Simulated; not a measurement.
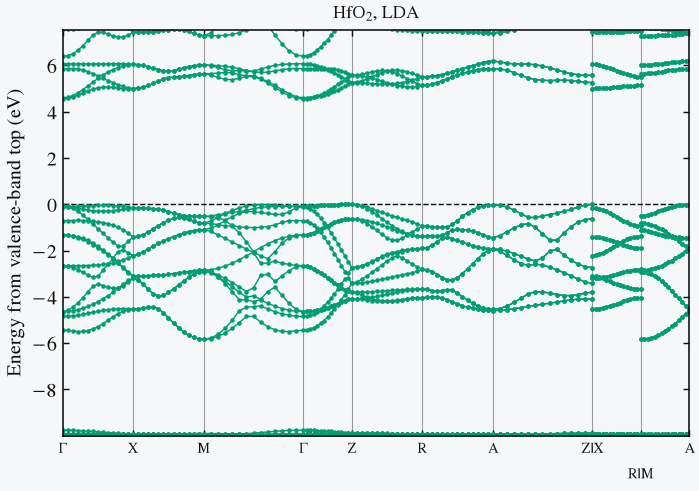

Band structure. Energies are counted from the top of the valence band.

System: HfO₂, space group P4_2/nmc, 6 atoms in the cell; a = 3.558 Å, c = 5.172 Å (tetragonal axes).

Level of theory: LDA, built-in PAW, no spin polarisation, no spin-orbit coupling, 8×8×5 k mesh, 420 eV cutoff, Fermi-Dirac smearing of 0.05 eV.

### What does the band structure say about the gap?

The bands leave a gap. The gap along this path is 4.55 eV and indirect, from the valence-band top at Z to the conduction-band bottom at Γ; the smallest direct gap is 4.63 eV, at Γ. At A the top valence band lies only 0.02 eV lower.

### How much do the top valence band and the lowest conduction band disperse along the path?

The top valence band spans 1.0 eV and the lowest conduction band 1.3 eV.

### What are the direct gaps at A, X and R?

The direct gaps are 5.88 eV at A, 5.15 eV at X and 6.08 eV at R.

Spin-orbit coupling is left out, which matters for Hf. The PAW data sets were made with another functional. LDA, GGA and most meta-GGA functionals understate gaps. The cell is at −5 GPa in this functional. The usual form of HfO2 is monoclinic.

Run time: the LDA band structure behind this (6 atoms in its input) needed 4.7 s on 2 threads of Intel Xeon 6975P-C (Granite Rapids), with a peak memory of 0.49 GiB. The command was `dft run input.yaml --threads 2 --pin off --max-ram 5632MiB --backend cpu --events-out ev --progress --plain --runs-dir out`. The host was shared with other jobs. The program was a development build.
